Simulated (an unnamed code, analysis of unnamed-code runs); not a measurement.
## V_Li-O_Cl in LiCl (Fm-3m), charge +1

Aim: the structure, spin and electronic states of V_Li-O_Cl in LiCl (Fm-3m) with charge +1. The model is a cell of 54 host atoms with 1 site emptied and 1 O put on a site of the host.

Calculated with the unnamed code; plane-wave PAW DFT, PBE; relaxation and single points of a defect supercell at fixed charge in a uniform background.

## (1) The structure

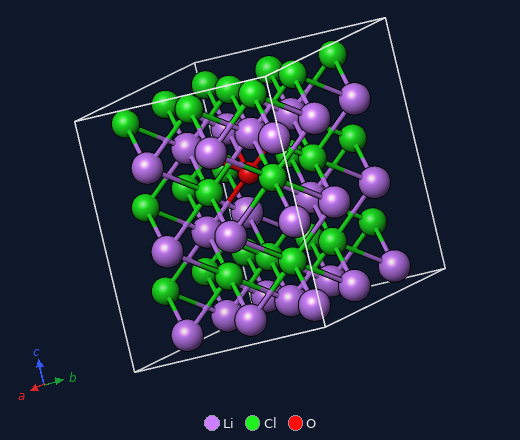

Start, viewed slightly off an axis; lithium purple, chlorine green, oxygen red.

The cell holds 53 atoms: 26 Li, 26 Cl and 1 O. Its edges and angles: a = 10.923 Å, b = 10.923 Å, c = 10.923 Å, α = 60.0°, β = 60.0°, γ = 60.0°. It derives from LiCl (space group Fm-3m). Nearest the centre at fractional (0.583, 0.583, 0.417): O28 at 1.29 Å, Cl32 at 2.88 Å, Cl44 at 2.88 Å, Li35 at 2.88 Å, Li47 at 2.88 Å, Cl34 at 2.88 Å, Cl46 at 2.88 Å, Li45 at 2.88 Å. The cell carries charge +1.

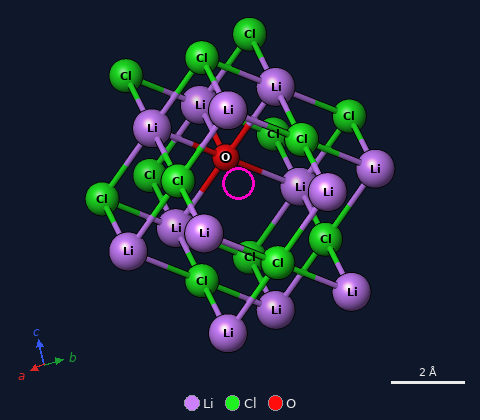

The atoms within 5 Å of the centre. A ring marks the centre wherever it is empty.

Structure file:

```xyz
53
Lattice="0.0000 7.7238 7.7238 7.7238 0.0000 7.7238 7.7238 7.7238 0.0000" Properties=species:S:1:pos:R:3 pbc="T T T"
Li    0.0000    0.0000    0.0000
Cl    2.5746    2.5746    2.5746
Li    2.5746    2.5746    0.0000
Cl    5.1492    5.1492    2.5746
Li    5.1492    5.1492    0.0000
Cl    7.7238    7.7238    2.5746
Li    2.5746    0.0000    2.5746
Cl    5.1492    2.5746    5.1492
Li    5.1492    2.5746    2.5746
Cl    7.7238    5.1492    5.1492
Li    7.7238    5.1492    2.5746
Cl   10.2984    7.7238    5.1492
Li    5.1492    0.0000    5.1492
Cl    7.7238    2.5746    7.7238
Li    7.7238    2.5746    5.1492
Cl   10.2984    5.1492    7.7238
Li   10.2984    5.1492    5.1492
Cl   12.8730    7.7238    7.7238
Li    0.0000    2.5746    2.5746
Cl    2.5746    5.1492    5.1492
Li    2.5746    5.1492    2.5746
Cl    5.1492    7.7238    5.1492
Li    5.1492    7.7238    2.5746
Cl    7.7238   10.2984    5.1492
Li    2.5746    2.5746    5.1492
Cl    5.1492    5.1492    7.7238
Li    5.1492    5.1492    5.1492
O     7.7238    7.7238    7.7238
Li    7.7238    7.7238    5.1492
Cl   10.2984   10.2984    7.7238
Li    5.1492    2.5746    7.7238
Cl    7.7238    5.1492   10.2984
Li    7.7238    5.1492    7.7238
Cl   10.2984    7.7238   10.2984
Li   10.2984    7.7238    7.7238
Cl   12.8730   10.2984   10.2984
Li    0.0000    5.1492    5.1492
Cl    2.5746    7.7238    7.7238
Li    2.5746    7.7238    5.1492
Cl    5.1492   10.2984    7.7238
Li    5.1492   10.2984    5.1492
Cl    7.7238   12.8730    7.7238
Li    2.5746    5.1492    7.7238
Cl    5.1492    7.7238   10.2984
Li    5.1492    7.7238    7.7238
Cl    7.7238   10.2984   10.2984
Li    7.7238   10.2984    7.7238
Cl   10.2984   12.8730   10.2984
Li    5.1492    5.1492   10.2984
Cl    7.7238    7.7238   12.8730
Cl   10.2984   10.2984   12.8730
Li   10.2984   10.2984   10.2984
Cl   12.8730   12.8730   12.8730
```

Known beforehand: the electronic dielectric constant, 3.15, and the static one, 9.35, computed on the host (DFPT, PBEsol, on the LDA cell), and a cell off the functional's own equilibrium shifts the ionic part.

The cell's shortest repeat is 10.9 Å.

The total moment is held at 1 μB.

## (2) Geometry, PBE

Random displacements of about 0.05 Å break the site symmetry at the start, so that the relaxation can reach a distorted minimum if there is one. Forces are taken at the zone centre alone. The cell holds 1 electron fewer than the neutral one, with a uniform background that keeps it neutral on the whole. The electron count is odd, so at least one spin is unpaired; this run locks the moment at 1 μB.

qp1_M1.relax_smeared/input.yaml reads:

```yaml
crystal:
  lattice:
    - [0.0, 2.57460719, 2.57460719]
    - [2.57460719, 0.0, 2.57460719]
    - [2.57460719, 2.57460719, 0.0]
  atoms:
    - { symbol: Li, position: [0.0, 0.0, 0.0] }
    - { symbol: Cl, position: [0.5, 0.5, 0.5] }
  supercell: [3, 3, 3]
  defects: [{ vacancy: 50 }, { substitution: { at: 27, symbol: O } }]
total_charge: 1
basis:
  ecutwfc: 420
  xc_grid: 2
hamiltonian:
  xc: pbe
  pseudopotentials: { kind: paw, paw: { folder: soft_1 } }
kpoints:
  mp_grid: { grid: [1, 1, 1] }
magnetization:
  spin_polarized: true
  initial_magnetization: 1
  spin_locking: { lock_magnetization: hard }
scf:
  occupations: { method: fermi_dirac, width: 0.01 }
  max_iter: 60
output:
  forces: true
  charged_corrections:
    epsilon: 3.15
    static_epsilon: 9.35
    defect_position: [0.583333, 0.583333, 0.416667]
relax:
  f_tol: 0.01
  max_steps: 80
  random_displacement: { amplitude: 0.05, seed: 6706 }
checkpoint:
  write: "../qp1_M1.relax_smeared.run"
  compress: false
  write_wavefunctions: true
  write_every: 100000
```

Started as:

```bash
$ dft run input.yaml --threads 4 --pin off --max-ram 7536MiB --backend cpu --events-out ev --progress --plain --runs-dir out
```

Numbers of over 12 decimals in the logs are rounded to 6 here.

What it wrote:

```text
[... repeated set-up lines and file paths are left out, and long positions are rounded to six places ...]
Engine: dft, aarch64-unknown-linux-gnu
Pseudopotentials: kind: paw
Pseudopotential: Li, paw, valence charge 3, recommended cutoff 420 eV (normal), soft_1/Li.paw
Pseudopotential: Cl, paw, valence charge 7, recommended cutoff 420 eV (normal), soft_1/Cl.paw
Pseudopotential: O, paw, valence charge 6, recommended cutoff 420 eV (normal), soft_1/O.paw
Functional definition: PBE
  parameter kappa = 0.804
  parameter beta = 0.066725
  exchange = pbe_x(kappa = kappa, mu = beta*pi^2/3)
  correlation = pbe_c(beta = beta)
Crystal: 53 atoms, lattice volume = 921.567 Å³
Basis set: ecut = 420 eV, 18053 PW (Γ), exchange–correlation on 150×150×150 points (8 copies of the dense FFT grid, shifted against one another)
Bands: 186, of which v1, the nominal top of the filled ones, is band 133 counted from 1 (132 counted from 0)
Symmetry: 1 space group operations
k-points: 1
Non-local potential: Li, projectors of the file, l = 0: 3, l = 1: 2, l = 2: 1
Non-local potential: Cl, projectors of the file, l = 0: 2, l = 1: 2, l = 2: 1
Non-local potential: O, projectors of the file, l = 0: 2, l = 1: 2, l = 2: 1
PAW form: soft (Blöchl's): semilocal exchange-correlation on the pseudo side does not see the compensation charge
PAW one-centre angular grid: Li, 110 points (default); XC on 96 Gauss nodes
PAW one-centre angular grid: Cl, 110 points (default); XC on 64 Gauss nodes
PAW one-centre angular grid: O, 110 points (default); XC on 64 Gauss nodes
Initial density: superposition of atomic densities (chi_scale 0.1, normalization cell, long waves kept (reshape's long-wave potential 0.21 eV rms))
Starting moments: Σ|m| = 1 μB on 53 of 53 sites
Initial wavefunctions: pseudopotential atomic-orbital guess
Functional: x = pbe(κ = 0.804, μ = 0.219515), c = pbe(β = 0.066725)
SCF iter   1: F=—  HF=-34046.574204 eV  |F-HF|=—  |Δ(HF+E_count)|=         —  Δρ=3.15e-2 (↑2.11e-2 ↓3.15e-2)  dr2=3.35e1  dr2_m=6.88e-1  M=1.000 μB ∫|m|=1.019 μB  β_m=0.30  ethr=3.10e-3  ⟨swp⟩=7.0  Hψ=1710  notcnv=0  defer=68
preconditioner: auto → Kerker (q_TF=auto, 2.217 Å⁻¹)  [metal: Δε(μ)=0.007 eV  Ē_g=12.534 eV  σ=0.010 eV  W_gap=0.18  n_scr=168 (ndim 8)  ℏωp=17.9 eV  f_vac=0.001  D(μ)=48.36/eV (n_scr^D=458)]
spin=Collinear: Kerker preconditioning applied to the charge; magnetization (m = ρ↑ − ρ↓) channel mixes plain (no charge-response kernel on spin).
SCF iter   2: F=—  HF=-34047.090848 eV  |F-HF|=—  |Δ(HF+E_count)|=   5.17e-1  Δρ=2.75e-2 (↑2.20e-2 ↓2.75e-2)  dr2=3.06e1  dr2_m=1.11e-1  M=1.000 μB ∫|m|=1.039 μB  β_m=0.25  ethr=3.10e-3  ⟨swp⟩=2.0  Hψ=662  notcnv=0  defer=86
SCF iter   3: F=—  HF=-34045.550765 eV  |F-HF|=—  |Δ(HF+E_count)|=    1.54e0  Δρ=2.64e-2 (↑1.48e-2 ↓2.64e-2)  dr2=1.94e1  dr2_m=1.48e0  M=1.000 μB ∫|m|=1.643 μB  β_m=0.15  ethr=3.10e-3  ⟨swp⟩=2.0  Hψ=654  notcnv=0  defer=86
SCF iter   4: F=—  HF=-34045.108948 eV  |F-HF|=—  |Δ(HF+E_count)|=   4.42e-1  Δρ=1.53e-2 (↑1.00e-2 ↓1.53e-2)  dr2=6.88e0  dr2_m=5.49e-1  M=1.000 μB ∫|m|=1.685 μB  β_m=0.27  ethr=3.10e-3  ⟨swp⟩=2.0  Hψ=402  notcnv=0  defer=86
SCF iter   5: F=—  HF=-34045.393301 eV  |F-HF|=—  |Δ(HF+E_count)|=   2.84e-1  Δρ=2.27e-2 (↑1.47e-2 ↓2.27e-2)  dr2=2.27e1  dr2_m=6.53e-1  M=1.000 μB ∫|m|=1.175 μB  β_m=0.37  ethr=2.59e-3  ⟨swp⟩=3.0  Hψ=558  notcnv=0  defer=86  recentre
SCF iter   6: F=—  HF=-34045.298091 eV  |F-HF|=—  |Δ(HF+E_count)|=   9.52e-2  Δρ=9.88e-3 (↑9.29e-3 ↓9.88e-3)  dr2=5.90e0  dr2_m=1.63e-1  M=1.000 μB ∫|m|=1.769 μB  β_m=0.30  ethr=2.59e-3  ⟨swp⟩=2.0  Hψ=298  notcnv=0  defer=86
SCF iter   7: F=—  HF=-34045.113469 eV  |F-HF|=—  |Δ(HF+E_count)|=   1.85e-1  Δρ=1.41e-2 (↑4.78e-3 ↓1.41e-2)  dr2=2.08e0  dr2_m=5.14e-1  M=1.000 μB ∫|m|=2.152 μB  β_m=0.65  ethr=2.23e-3  ⟨swp⟩=2.0  Hψ=447  notcnv=0  defer=86
SCF iter   8: F=—  HF=-34045.162092 eV  |F-HF|=—  |Δ(HF+E_count)|=   4.86e-2  Δρ=1.30e-2 (↑5.72e-3 ↓1.30e-2)  dr2=1.96e0  dr2_m=4.77e-1  M=1.000 μB ∫|m|=2.398 μB  β_m=0.83  ethr=7.84e-4  ⟨swp⟩=1.5  Hψ=287  notcnv=0  defer=86
SCF iter   9: F=—  HF=-34045.664956 eV  |F-HF|=—  |Δ(HF+E_count)|=   5.03e-1  Δρ=1.78e-2 (↑3.32e-3 ↓1.78e-2)  dr2=7.37e0  dr2_m=6.63e-1  M=1.000 μB ∫|m|=2.843 μB  β_m=0.11  ethr=7.39e-4  ⟨swp⟩=3.0  Hψ=509  notcnv=0  defer=86  recentre
SCF iter  10: F=—  HF=-34045.170479 eV  |F-HF|=—  |Δ(HF+E_count)|=   4.94e-1  Δρ=8.11e-3 (↑5.08e-3 ↓8.11e-3)  dr2=1.01e0  dr2_m=1.82e-1  M=1.000 μB ∫|m|=2.372 μB  β_m=0.26  ethr=7.39e-4  ⟨swp⟩=2.5  Hψ=393  notcnv=0  defer=86
SCF iter  11: F=—  HF=-34045.170731 eV  |F-HF|=—  |Δ(HF+E_count)|=   2.52e-4  Δρ=6.41e-3 (↑2.41e-3 ↓6.41e-3)  dr2=7.63e-1  dr2_m=8.57e-2  M=1.000 μB ∫|m|=2.651 μB  β_m=0.39  ethr=3.83e-4  ⟨swp⟩=2.5  Hψ=594  notcnv=0  defer=86
SCF iter  12: F=—  HF=-34045.142624 eV  |F-HF|=—  |Δ(HF+E_count)|=   2.81e-2  Δρ=4.09e-3 (↑1.58e-3 ↓4.09e-3)  dr2=4.21e-1  dr2_m=2.73e-2  M=1.000 μB ∫|m|=2.643 μB  β_m=0.35  ethr=2.88e-4  ⟨swp⟩=2.0  Hψ=371  notcnv=0  defer=90
SCF iter  13: F=—  HF=-34045.141483 eV  |F-HF|=—  |Δ(HF+E_count)|=   1.14e-3  Δρ=5.91e-3 (↑9.23e-4 ↓5.91e-3)  dr2=7.69e-1  dr2_m=7.17e-2  M=1.000 μB ∫|m|=2.344 μB  β_m=0.41  ethr=1.59e-4  ⟨swp⟩=1.5  Hψ=285  notcnv=0  defer=90
SCF iter  14: F=—  HF=-34045.121922 eV  |F-HF|=—  |Δ(HF+E_count)|=   1.96e-2  Δρ=1.74e-3 (↑6.97e-4 ↓1.74e-3)  dr2=6.41e-2  dr2_m=6.48e-3  M=1.000 μB ∫|m|=2.444 μB  β_m=0.40  ethr=1.59e-4  ⟨swp⟩=1.5  Hψ=354  notcnv=0  defer=90
SCF iter  15: F=—  HF=-34045.120029 eV  |F-HF|=—  |Δ(HF+E_count)|=   1.89e-3  Δρ=1.04e-3 (↑6.95e-4 ↓1.04e-3)  dr2=1.20e-2  dr2_m=4.27e-3  M=1.000 μB ∫|m|=2.477 μB  β_m=0.41  ethr=2.42e-5  ⟨swp⟩=2.5  Hψ=405  notcnv=0  defer=90
SCF iter  16: F=—  HF=-34045.121270 eV  |F-HF|=—  |Δ(HF+E_count)|=   1.24e-3  Δρ=8.09e-4 (↑2.53e-4 ↓8.09e-4)  dr2=8.10e-3  dr2_m=1.96e-3  M=1.000 μB ∫|m|=2.497 μB  β_m=0.49  ethr=4.54e-6  ⟨swp⟩=2.0  Hψ=512  notcnv=0  defer=90
SCF iter  17: F=—  HF=-34045.121620 eV  |F-HF|=—  |Δ(HF+E_count)|=   3.50e-4  Δρ=3.02e-4 (↑1.39e-4 ↓3.02e-4)  dr2=1.46e-3  dr2_m=2.48e-4  M=1.000 μB ∫|m|=2.484 μB  β_m=0.60  ethr=3.06e-6  ⟨swp⟩=1.5  Hψ=390  notcnv=0  defer=90
SCF iter  18: F=—  HF=-34045.121956 eV  |F-HF|=—  |Δ(HF+E_count)|=   3.37e-4  Δρ=7.27e-4 (↑9.00e-5 ↓7.27e-4)  dr2=1.14e-2  dr2_m=1.14e-3  M=1.000 μB ∫|m|=2.511 μB  β_m=0.44  ethr=5.53e-7  ⟨swp⟩=2.0  Hψ=543  notcnv=0  defer=90  recentre
SCF iter  19: F=—  HF=-34045.121732 eV  |F-HF|=—  |Δ(HF+E_count)|=   2.25e-4  Δρ=3.89e-4 (↑7.97e-5 ↓3.89e-4)  dr2=2.66e-3  dr2_m=3.30e-4  M=1.000 μB ∫|m|=2.481 μB  β_m=0.35  ethr=5.53e-7  ⟨swp⟩=2.0  Hψ=361  notcnv=0  defer=90
[...]
SCF iter   1: F=—  HF=-34045.734730 eV  |F-HF|=—  |Δ(HF+E_count)|=         —  Δρ=9.08e-4 (↑1.82e-4 ↓9.08e-4)  dr2=2.18e-2  dr2_m=1.69e-3  M=1.000 μB ∫|m|=2.936 μB  β_m=0.30  ethr=1.33e-5  ⟨swp⟩=6.0  Hψ=931  notcnv=0  defer=89
SCF iter   2: F=—  HF=-34045.733978 eV  |F-HF|=—  |Δ(HF+E_count)|=   7.52e-4  Δρ=2.46e-4 (↑1.46e-4 ↓2.46e-4)  dr2=1.81e-3  dr2_m=8.26e-5  M=1.000 μB ∫|m|=2.931 μB  β_m=0.31  ethr=8.24e-6  ⟨swp⟩=1.0  Hψ=428  notcnv=0  defer=89
SCF iter   3: F=—  HF=-34045.733997 eV  |F-HF|=—  |Δ(HF+E_count)|=   1.91e-5  Δρ=1.34e-4 (↑1.07e-4 ↓1.34e-4)  dr2=9.43e-4  dr2_m=1.29e-5  M=1.000 μB ∫|m|=2.931 μB  β_m=0.39  ethr=6.83e-7  ⟨swp⟩=1.0  Hψ=283  notcnv=0  defer=89
SCF iter   4: F=—  HF=-34045.734008 eV  |F-HF|=—  |Δ(HF+E_count)|=   1.10e-5  Δρ=1.00e-4 (↑6.32e-5 ↓1.00e-4)  dr2=4.08e-4  dr2_m=1.28e-5  M=1.000 μB ∫|m|=2.930 μB  β_m=0.49  ethr=3.56e-7  ⟨swp⟩=1.0  Hψ=283  notcnv=0  defer=89
SCF iter   5: F=—  HF=-34045.733990 eV  |F-HF|=—  |Δ(HF+E_count)|=   1.85e-5  Δρ=4.67e-5 (↑2.33e-5 ↓4.67e-5)  dr2=5.81e-5  dr2_m=4.78e-6  M=1.000 μB ∫|m|=2.930 μB  β_m=0.72  ethr=1.54e-7  ⟨swp⟩=2.0  Hψ=433  notcnv=0  defer=89
SCF iter   6: F=—  HF=-34045.733817 eV  |F-HF|=—  |Δ(HF+E_count)|=   1.72e-4  Δρ=2.74e-5 (↑1.13e-5 ↓2.74e-5)  dr2=2.46e-5  dr2_m=1.49e-6  M=1.000 μB ∫|m|=2.930 μB  β_m=0.78  ethr=2.19e-8  ⟨swp⟩=1.5  Hψ=386  notcnv=0  defer=89
SCF iter   7: F=—  HF=-34045.733819 eV  |F-HF|=—  |Δ(HF+E_count)|=   1.52e-6  Δρ=2.85e-5 (↑5.06e-6 ↓2.85e-5)  dr2=2.54e-5  dr2_m=1.61e-6  M=1.000 μB ∫|m|=2.930 μB  β_m=0.63  ethr=9.28e-9  ⟨swp⟩=2.5  Hψ=507  notcnv=0  defer=89
SCF iter   8: F=—  HF=-34045.733818 eV  |F-HF|=—  |Δ(HF+E_count)|=   8.35e-7  Δρ=1.05e-5 (↑4.27e-6 ↓1.05e-5)  dr2=4.68e-6  dr2_m=2.16e-7  M=1.000 μB ∫|m|=2.930 μB  β_m=0.67  ethr=9.28e-9  ⟨swp⟩=1.0  Hψ=283  notcnv=0  defer=89
SCF iter   9: F=—  HF=-34045.733818 eV  |F-HF|=—  |Δ(HF+E_count)|=   7.34e-8  Δρ=1.05e-5 (↑2.04e-6 ↓1.05e-5)  dr2=3.11e-6  dr2_m=2.42e-7  M=1.000 μB ∫|m|=2.930 μB  β_m=0.78  ethr=1.76e-9  ⟨swp⟩=1.0  Hψ=283  notcnv=0  defer=89
SCF iter  10: F=—  HF=-34045.733818 eV  |F-HF|=—  |Δ(HF+E_count)|=   3.34e-8  Δρ=5.99e-6 (↑1.38e-6 ↓5.99e-6)  dr2=1.34e-6  dr2_m=6.02e-8  M=1.000 μB ∫|m|=2.929 μB  β_m=0.89  ethr=1.18e-9  ⟨swp⟩=1.0  Hψ=283  notcnv=0  defer=89
SCF iter  11: F=—  HF=-34045.733818 eV  |F-HF|=—  |Δ(HF+E_count)|=   6.60e-9  Δρ=5.84e-6 (↑7.13e-7 ↓5.84e-6)  dr2=8.20e-7  dr2_m=7.14e-8  M=1.000 μB ∫|m|=2.929 μB  β_m=0.74  ethr=5.07e-10  ⟨swp⟩=1.5  Hψ=381  notcnv=0  defer=89
SCF iter  12: F=—  HF=-34045.733818 eV  |F-HF|=—  |Δ(HF+E_count)|=   2.88e-8  Δρ=2.58e-6 (↑4.26e-7 ↓2.58e-6)  dr2=2.21e-7  dr2_m=1.37e-8  M=1.000 μB ∫|m|=2.929 μB  β_m=0.87  ethr=3.09e-10  ⟨swp⟩=1.0  Hψ=283  notcnv=0  defer=89
SCF iter  13: F=-34045.733818 eV  HF=-34045.733818 eV  |F-HF|=1.00e-8  |Δ(HF+E_count)|=   7.96e-9  Δρ=7.22e-7 (↑2.18e-7 ↓7.22e-7)  dr2=1.46e-8  dr2_m=1.01e-9  M=1.000 μB ∫|m|=2.929 μB  ethr=3.77e-11  ⟨swp⟩=3.0  Hψ=830  notcnv=0
SCF 8 converged in 13 iterations: F = -34045.733818 eV  dr2 = 1.46e-8
relax step   8: F+E_penalty+E_count = -34045.73381801 eV  Δ(F+E_penalty+E_count) = -4.980e-4 eV  max|allowed force component| = 4.115e-3 eV/Å  Δτ_max = 0.0119 Å  (13 SCF iters, accepted)
NSCF: frozen V_eff on 1 k-points
the band table was solved once a step of the walk had ended and its energy, with any forces and stress, was formed, with the checks that follow a solve (2149 applications of the Hamiltonian). They found nothing against the state; [...]
SCF converged after 13 iterations
Stability checked in part: among states of this total moment the steps that led to this state did not find it unstable. No probe was made; neither looks for a lower state of another moment (fixed_total_moment; see scf.lower_state_search)
Magnetization: 1.0000 μB (133.0000 up, 132.0000 down)
Absolute magnetization: 2.9289 μB (∫|ρ↑−ρ↓|, with the PAW one-centre terms)
Spin contamination: 0.7767 ħ² per cell (⟨S²⟩ above its minimum at these occupations)
Per-site moments (μB) at R_I (Å): [(0.00343767, 1.035432), (0.047142, 1.056648), (0.000549744, 1.056648), [... 50 left out ...]
Free energy (F): -34045.733818 eV
Harris-Foulkes:  -34045.733818 eV  (|F-HF|=1.00e-8)
Internal energy: -34045.714630 eV  (E = F + TS)
E sigma→0 (E₀):  -34045.724224 eV
Entropy (-TS):   -0.019188 eV (-0.362 meV/atom)
Fermi energy:    1.401154 (↑ 1.867765, ↓ 1.401095) eV
--- Per-component energies (eV) ---
  E_band       = -2795.626631
  E_kinetic    = 4567.773946
  E_local      = -9198.252941  (includes V_loc(G=0)·N_el)
  E_nonlocal   = 350.765889
  E_hartree    = 2745.164254
  E_xc         = -3106.600459
  E_vxc        = -3430.719298  (∫ρ·V_xc dr)
  E_paw        = -17927.055808  (= ΣΔE_a)
  E_vpaw       = -575.532607  (= ΣTr[D̂ρ^β])
  E_aug_tail   = 0.009995  (compensation charges beyond the density's cutoff)
  E_ewald      = -11477.519506
  E_smearing   = -0.019188  (= −TS)
  E_closure    = -0.000000  (closes the sum)
  E_deformation_potential = 10.921678  (in the stress; not in F)
  Σ components = -34045.733818   (vs F -34045.733818, Δ=0.00e0)
--- Forces (eV/Å), atoms counted from 1 ---
  atom   1  Li    -0.00143370    -0.00192300     0.00198973
  atom   2  Cl    -0.00229921    -0.00207008     0.00052719
  [... 25 atoms left out ...]
  atom  28  O      0.00083043     0.00068374     0.00043981
  [... 3 atoms left out ...]
  atom  32  Cl    -0.00011920     0.00001751     0.00073734
  atom  33  Li     0.00049536     0.00060956     0.00023432
  atom  34  Cl    -0.00045825     0.00090341     0.00078592
  atom  35  Li     0.00186778    -0.00045597     0.00077867
  [... 8 atoms left out ...]
  atom  44  Cl     0.00014630     0.00039942     0.00153991
  atom  45  Li    -0.00089198     0.00028243    -0.00017411
  atom  46  Cl     0.00043673     0.00014720     0.00077241
  atom  47  Li    -0.00026534     0.00099636     0.00095817
  [... 4 atoms left out ...]
  atom  52  Li     0.00049692     0.00037039    -0.00042673
  [... 1 atom left out ...]
  max |Σ_I F_I| component: 1.81e-5 eV/Å
--- Charged-cell corrections in eV (Makov–Payne, q = +1.000 e, ε = 9.350) ---
  F (periodic)     = -34045.733818  (uncorrected; the corrections below are reported, never added to it)
  E_corr1          = +0.228546  (monopole, q²α_M/2εL)
  F Makov-Payne    = -34045.505272  (F + E_corr1; no measured alignment; for a localised charge, not one spread in a band: unchecked)
  no potential alignment in this run, which stands beside a crystal: run the host's input off dft write-host-input, and read the two finished runs by dft place-levels (neither reads a slab, a wire or a sheet, whose cell leaves a vacuum)
--- Band table (eV) ---
  k-point 0 ↑: bands = ["-42.2217", "-42.2212", "-42.2211", "-42.2208", [... 178 left out ...] "11.5004", "11.5752", "11.6710", "11.6828"]
  k-point 0 ↓: bands = ["-42.2221", "-42.2216", "-42.2215", "-42.2212", [... 178 left out ...] "11.5113", "11.5969", "11.6647", "11.7093"]
--- Relaxed structure (8 steps of the walk, 8 accepted, 0 SCFs on fresh bases) ---
  F+E_penalty+E_count = -34045.73381801 eV   max|allowed force component| = 4.115e-3 eV/Å
  atoms:
    - { symbol: Li, position: [0.000950, -0.000175, 0.000106] }
    - { symbol: Cl, position: [0.167114, 0.166275, 0.166359] }
    [... 25 atoms left out ...]
    - { symbol: O, position: [0.498847, 0.498086, 0.501067] }
    [... 3 atoms left out ...]
    - { symbol: Cl, position: [0.496197, 0.836613, 0.162659] }
    - { symbol: Li, position: [0.371617, 0.635562, 0.363535] }
    - { symbol: Cl, position: [0.495938, 0.836573, 0.504117] }
    - { symbol: Li, position: [0.371641, 0.635370, 0.628283] }
    [... 8 atoms left out ...]
    - { symbol: Cl, position: [0.837472, 0.495299, 0.162605] }
    - { symbol: Li, position: [0.636285, 0.370954, 0.363596] }
    - { symbol: Cl, position: [0.837359, 0.495205, 0.504049] }
    - { symbol: Li, position: [0.636153, 0.370770, 0.628378] }
    [... 4 atoms left out ...]
    - { symbol: Li, position: [0.666641, 0.665843, 0.661968] }
    [... 1 atom left out ...]
```

Wall time 2.1 min (4 threads of Arm Neoverse V1, shared host); peak memory 1.3 GiB.

(Continued in part 2 of 2.)

[Logs are printed without paths, hosts, clocks, repeated set-up lines and the standing remarks that a program may print on its own settings, such as how far it seeks lower states.]

[Hosts, paths, dates, database ids (printed as entryN), source tags and the programs' standing remarks are cut or masked in the printed files.]

[A defect's name tells the site on which it was built; relaxed atoms can leave that site.]

[For some hosts the program warned that the k-mesh of the response run may be too coarse for force constants and the static dielectric constant; such warnings are not shown here.]
